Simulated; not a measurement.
## Single-point calculation, with input and output: GaHCl2

System: GaHCl2.
Method: RKS PBE-QIDH (frozen core)/def2-TZVPP.

The geometry comes from this level: PBE0-D4/def2-TZVP.

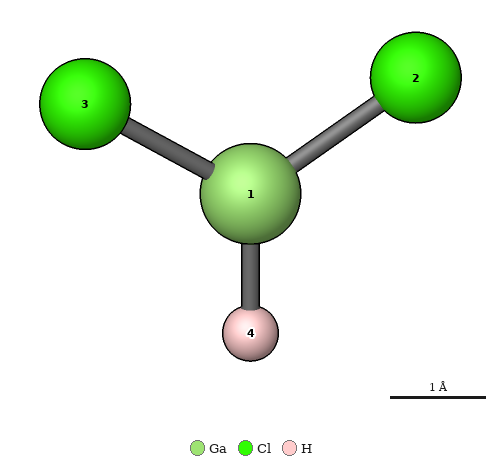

*The structure as given in the input (ball-and-stick view, seen at a tilt; atoms are numbered from 1 in the order of the input). Sticks mark near contacts.*

### The input
```yaml
crystal:
  periodic: [false, false, false]
  atoms:
    - {symbol: Ga, position_ang: [-0.110472, -0.966599, 0.319392]}
    - {symbol: Cl, position_ang: [0.826276, -1.839065, -1.380431]}
    - {symbol: Cl, position_ang: [1.138627, -0.748436, 2.028266]}
    - {symbol: H, position_ang: [-1.590455, -0.523410, 0.313207]}
basis:
  gaussian: {orbitals: def2-TZVPP}
hamiltonian: {xc: {name: PBE-QIDH}}
```

Run on 8 threads of Arm Neoverse V2, 23 GiB of memory available, shared host.

Run as:
```bash
dft run in.yaml --threads 8 --pin off --events-out ev --progress --plain --max-ram 19148MiB
```

### Log
```
Functional definition: PBE-QIDH
  name "PBE-QIDH"
  cite "Brémond, Sancho-García, Pérez-Jiménez & Adamo, J. Chem. Phys. 141, 031101 (2014) doi:10.1063/1.4890314"
  cite "Perdew, Burke & Ernzerhof, Phys. Rev. Lett. 77, 3865 (1996) doi:10.1103/PhysRevLett.77.3865"
  parameter a = 3^(-1/3)
  parameter c = 1/3
  exchange = (1 - a)*pbe_x + a*exact_x
  correlation = (1 - c)*pbe_c + c*(mp2_os + mp2_ss)
896 factors; integrals over basis functions are off by at most 9.8e-4 eV
mean field evaluation 1: about -77407.3875 eV, gradient 2.0e1 eV
mean field evaluation 2: about -77407.4517 eV, gradient 2.0e1 eV
mean field evaluation 4: about -77408.4392 eV, gradient 2.2e0 eV
mean field evaluation 8: about -77408.4506 eV, gradient 2.9e-2 eV
mean field evaluation 16: about -77408.4506 eV, gradient 3.6e-6 eV
mean field -77408.45063930 eV, -2844.7080916620 hartree, gradient 3.5e-6 eV, S^2 0.000000; 0 other end points of the search recorded, 0 dependent functions left out
19 core orbitals not correlated: weight in the atoms' cores, before any rotation towards them, 1.000 or more for the frozen orbitals, at most 0.000 for the correlated occupied ones
reference -77408.45065022 eV, -2844.7080920633 hartree; 14, 14 occupied and 113, 113 virtual orbitals, 896 factors
second order -18.34330300 eV of doubles, -0.00000000 eV of singles
Total energy: -77414.56508455 eV, -2844.9327933805 hartree
```

### Summary

| quantity | value |
| --- | --- |
| outcome | converged |
| total energy | −77414.5651 eV |
| mean-field energy | −77408.4507 eV |
| SCF solution under orbital rotations | stable |
| wall time | 1 s (CPU time 6.5 s) |
| peak memory | 0.51 GiB |
